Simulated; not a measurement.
# Fe5Co3: single points about a listed cell

Aim: see how energy, forces, stress and gap of Fe5Co3 answer to swapped elements, distortions that keep the symmetry. Nothing is relaxed unless a step says so.

Program: an electronic-structure code. Level of theory: DFT PBE, scalar-relativistic, plane waves, PAW. These are calculated values, not measurements.

1 further run of the same task is left out (set aside as unsound or not needed).

**1. The system as given**

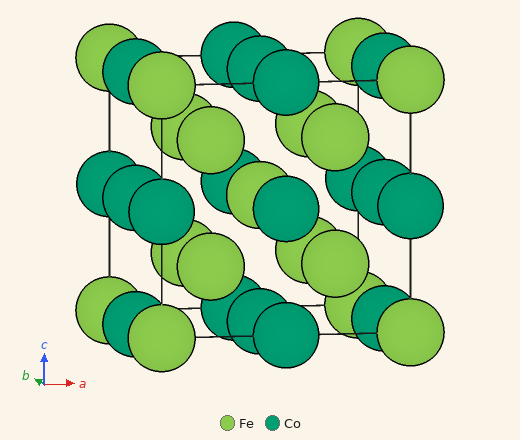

Start, viewed slightly off an axis; iron green, cobalt teal. Atoms on the faces are drawn again on the opposite ones. The cell drawn here is the conventional one.

Coordinates:

```
Fe Co
1.0
    -2.77091    2.77091    2.77091
     2.77091   -2.77091    2.77091
     2.77091    2.77091   -2.77091
Fe Co
5 3
Direct
  0.00000 0.00000 0.00000
  0.00000 0.00000 0.50000
  0.00000 0.50000 0.00000
  0.50000 0.00000 0.00000
  0.50000 0.50000 0.50000
  0.00000 0.50000 0.50000
  0.50000 0.50000 0.00000
  0.50000 0.00000 0.50000
```

The structure comes from the Materials Project (structure only).

**2. Substitution of an element, cell strained: Fe → Mn, first probe**

The change: Mn takes all sites of Fe, and lengths are scaled by 1.020 as a first guess of the size; strain xx, yy, zz, yz, xz, xy = -1.8, -1.8, -1.8, +0.0, +0.0, +0.0 %.

input.yaml

```yaml
crystal:
  lattice:
    - [-2.7763075867, 2.7763075867, 2.7763075867]
    - [2.7763075867, -2.7763075867, 2.7763075867]
    - [2.7763075867, 2.7763075867, -2.7763075867]
  atoms:
    - { symbol: Mn, position: [0.0, 0.0, 0.0], spin: 4.0 }
    - { symbol: Mn, position: [0.0, 0.0, 0.5], spin: 4.0 }
    - { symbol: Mn, position: [0.0, 0.5, 0.0], spin: 4.0 }
    - { symbol: Mn, position: [0.5, 0.0, 0.0], spin: 4.0 }
    - { symbol: Mn, position: [0.5, 0.5, 0.5], spin: 4.0 }
    - { symbol: Co, position: [0.0, 0.5, 0.5], spin: 3.0 }
    - { symbol: Co, position: [0.5, 0.5, 0.0], spin: 3.0 }
    - { symbol: Co, position: [0.5, 0.0, 0.5], spin: 3.0 }
basis:
  ecutwfc: 420
kpoints:
  mp_grid: { grid: [6, 6, 6] }
hamiltonian:
  xc: pbe
scf:
  occupations: { method: gaussian, width: 0.1 }
  lower_state_search: "off"
output:
  forces: true
  stress: true
  eigenvalues: true
  populations: true
magnetization:
  spin_polarized: true
```

The run is started by

```sh
dft run input.yaml --threads 1 --pin off --max-ram 2560MiB --backend cpu --events-out ev --progress --plain --runs-dir out
```

Log:

```text
[... 52 lines left out ...]
SCF 1 converged in 21 iterations: F = -34872.150880 eV  dr2 = 1.02e-8
SCF converged after 21 iterations
Magnetization: 13.5552 μB (69.7776 up, 56.2224 down)
Absolute magnetization: 16.3887 μB (∫|ρ↑−ρ↓|, with the PAW one-centre terms)
Spin contamination: 0.8353 ħ² per cell (⟨S²⟩ above its minimum at these occupations)
Per-site moments (μB) at R_I (Å): [(-1.142402932447024, 0.991795570755688), (2.559399268679469, 0.991795570755688), (2.5593992686794724, 0.991795570755688), (2.5593992686794707, 0.991795570755688), (2.559399268679471, 0.991795570755688), (1.4369347414558211, 0.991795570755688), (1.4369347414558216, 0.991795570755688), (1.4369347414558202, 0.991795570755688)]
Free energy (F): -34872.150880 eV
Harris-Foulkes:  -34872.150880 eV  (|F-HF|=9.09e-9)
Internal energy: -34872.119450 eV  (E = F + TS)
E sigma→0 (E₀):  -34872.135165 eV
Entropy (-TS):   -0.031430 eV (-3.929 meV/atom)
Fermi energy:    20.309829 eV
--- Per-component energies (eV) ---
  E_band       = -1472.237253
  E_kinetic    = 2905.205266
  E_local      = -16326.524046  (includes V_loc(G=0)·N_el)
  E_nonlocal   = 2564.376592
  E_hartree    = 6845.964314
  E_xc         = -1056.490190
  E_vxc        = -1358.161829  (∫ρ·V_xc dr)
  E_paw        = -11040.353531  (= ΣΔE_a)
  E_vpaw       = -2949.069181  (= ΣTr[D̂ρ^β])
  E_aug_tail   = 0.000093  (compensation charges beyond the density's cutoff)
  E_ewald      = -18764.297949
  E_smearing   = -0.031430  (= −TS)
  E_closure    = 0.000000  (closes the sum)
  Σ components = -34872.150880   (vs F -34872.150880, Δ=0.00e0)
--- Forces (eV/Å), atoms counted from 1 ---
  atom   1  Mn    -0.00000000     0.00000000     0.00000000
  atom   2  Mn     0.00000000     0.00000000    -0.00000000
  atom   3  Mn     0.00000000    -0.00000000     0.00000000
  atom   4  Mn     0.00000000    -0.00000000    -0.00000000
  atom   5  Mn     0.00000000     0.00000000     0.00000000
  atom   6  Co    -0.00000000    -0.00000000     0.00000000
  atom   7  Co     0.00000000     0.00000000     0.00000000
  atom   8  Co     0.00000000     0.00000000     0.00000000
  max |Σ_I F_I| component: 2.94e-28 eV/Å
--- Stress (GPa, compression-positive) ---
       20.371286       0.000000      -0.000000
       -0.000000      20.371286       0.000000
       -0.000000       0.000000      20.371286
  P = ⅓ Tr σ = 20.3713 GPa (203.713 kbar)
--- Band table (eV; the first three rows and the last of 32) ---
  k-point 0 ↑: bands = ["-75.7958", "-75.7892", "-75.7892", "-60.2995", "-60.2712", "-60.2712", "-60.2712", "-58.7478", "-39.1016", "-39.1016", "-39.1016", "-39.0764", "-39.0764", "-39.0764", "-39.0201", "-39.0201", "-39.0201", "-29.1842", "-29.1842", "-29.1842", "-29.0633", "-29.0633", "-29.0633", "-29.0114", "-28.9684", "-28.9684", "-28.9684", "-28.9308", "-28.9308", "-27.4722", "-27.4722", "-27.4722", "11.1090", "14.6055", "14.6055", "14.6859", "14.8389", "14.8389", "14.8880", "14.8880", "14.8880", "16.4289", "16.4289", "16.4289", "16.6271", "16.6271", "16.6271", "17.8297", "17.8297", "17.8297", "18.7486", "18.7794", "18.7794", "18.8334", "18.9919", "18.9919", "19.4645", "19.4645", "19.4645", "19.8421", "19.8421", "19.8421", "20.3601", "20.3601", "20.3601", "20.5194", "20.5194", "20.5194", "20.5231", "20.5231", "20.5231", "20.7200", "20.7200", "20.7200", "20.8844", "20.8844", "21.6555", "21.6555", "21.6555", "27.9416", "27.9416", "28.4815", "28.4815", "28.4815", "28.7119", "30.2387", "30.2387", "30.2387", "36.4963", "36.4963", "38.1512", "38.1512", "38.1512"]
  k-point 1 ↑: bands = ["-75.7954", "-75.7895", "-75.7891", "-60.2975", "-60.2730", "-60.2713", "-60.2713", "-58.7483", "-39.1013", "-39.1012", "-39.1011", "-39.0757", "-39.0725", "-39.0720", "-39.0237", "-39.0233", "-39.0201", "-29.1819", "-29.1696", "-29.1696", "-29.0612", "-29.0600", "-29.0550", "-29.0187", "-28.9765", "-28.9753", "-28.9666", "-28.9402", "-28.9348", "-27.4868", "-27.4793", "-27.4724", "11.4130", "14.6850", "14.7644", "14.8304", "14.9665", "14.9865", "15.0048", "15.0453", "15.0468", "16.4756", "16.4890", "16.5268", "16.6675", "16.6942", "16.7789", "17.7450", "17.8067", "17.9949", "18.1898", "18.4594", "18.5494", "18.7460", "18.9120", "18.9593", "18.9601", "19.0051", "19.2612", "19.3014", "19.4053", "19.4631", "19.5478", "19.6120", "19.7105", "20.1048", "20.1302", "20.2777", "20.4378", "20.5598", "20.6402", "20.9788", "21.0783", "21.1085", "21.6389", "21.9087", "21.9406", "22.2039", "22.2169", "28.2103", "28.3769", "28.8799", "28.9087", "28.9174", "29.3823", "29.8018", "29.8682", "30.8446", "36.8348", "37.0602", "37.3968", "37.4453", "37.4710"]
  k-point 2 ↑: bands = ["-75.7943", "-75.7905", "-75.7892", "-60.2921", "-60.2779", "-60.2714", "-60.2714", "-58.7492", "-39.1007", "-39.1003", "-39.1001", "-39.0745", "-39.0619", "-39.0606", "-39.0337", "-39.0325", "-39.0199", "-29.1775", "-29.1386", "-29.1324", "-29.0533", "-29.0495", "-29.0416", "-29.0318", "-28.9978", "-28.9929", "-28.9655", "-28.9615", "-28.9440", "-27.5167", "-27.4936", "-27.4728", "12.2733", "14.4574", "15.1937", "15.2532", "15.2896", "15.3889", "15.4190", "15.4719", "15.4926", "16.5614", "16.6059", "16.6551", "16.6637", "16.8648", "17.1096", "17.3152", "17.5265", "17.5632", "17.6879", "17.7355", "17.7879", "17.8458", "18.2132", "18.4814", "18.7412", "18.8382", "18.9505", "19.0659", "19.1000", "19.1127", "19.1752", "19.2378", "19.2600", "19.5464", "19.8276", "19.9711", "20.0219", "20.5318", "20.5526", "20.5761", "20.8551", "21.1609", "22.3949", "22.5700", "22.9509", "23.0118", "23.7036", "27.6115", "28.3534", "29.1769", "29.7003", "30.1047", "30.1266", "30.2534", "32.3867", "32.8571", "34.4692", "34.9317", "35.0904", "35.0987", "36.8300"]
  k-point 15 ↓: bands = ["-74.0241", "-74.0241", "-74.0174", "-59.9962", "-57.3680", "-57.3680", "-57.3680", "-57.3401", "-37.3965", "-37.3965", "-37.3965", "-37.3410", "-37.3410", "-37.3410", "-37.2848", "-37.2848", "-37.2848", "-28.7553", "-28.7553", "-28.7553", "-26.3856", "-26.2930", "-26.2930", "-26.2930", "-26.2172", "-26.2172", "-26.1154", "-26.1154", "-26.1154", "-26.0534", "-26.0534", "-26.0534", "15.3570", "15.3570", "15.6727", "15.8416", "15.8416", "15.8416", "17.3105", "17.3105", "17.3105", "17.8882", "17.8882", "18.1064", "18.1064", "18.1064", "18.4107", "18.8063", "18.8063", "18.8063", "18.9873", "18.9873", "18.9873", "19.3536", "19.3536", "19.3536", "19.7481", "19.7481", "19.7481", "20.5189", "20.5189", "20.5189", "20.5745", "20.5745", "20.5745", "20.7824", "20.7824", "21.5931", "21.5931", "21.7127", "21.7600", "21.8568", "21.8568", "22.8579", "22.8579", "23.5645", "23.5645", "23.5645", "29.8011", "29.8011", "29.8011", "30.3851", "30.3851", "30.3851", "31.0413", "33.7064", "37.7830", "37.8454", "37.8454", "38.2070", "38.2070", "38.2070", "38.5424"]
--- Löwdin populations: 8 sites ---
  site symbol       q [e]    m [muB]
     0     Mn     14.9109    -1.2746
     1     Mn     14.7684     2.7414
     2     Mn     14.7684     2.7414
     3     Mn     14.7684     2.7414
     4     Mn     14.7684     2.7414
     5     Co     16.7788     1.3848
     6     Co     16.7788     1.3848
     7     Co     16.7788     1.3848
  spilling = 0.013327 (of n_electrons = 126.000000)
```

It took 22 s on 1 thread of Intel Xeon Platinum 8488C (Sapphire Rapids), shared host; peak memory 0.58 GiB.

By site:

```csv
atom,moment in the atom's sphere (μB),Löwdin electrons
Mn1,-1.14,14.91
Mn2,2.56,14.77
Mn3,2.56,14.77
Mn4,2.56,14.77
Mn5,2.56,14.77
Co6,1.44,16.78
Co7,1.44,16.78
Co8,1.44,16.78
```

The Löwdin counts miss 1.68 of the 126 electrons, which the atomic orbitals do not span, so they are no charges.

[end of part 1 of 3]
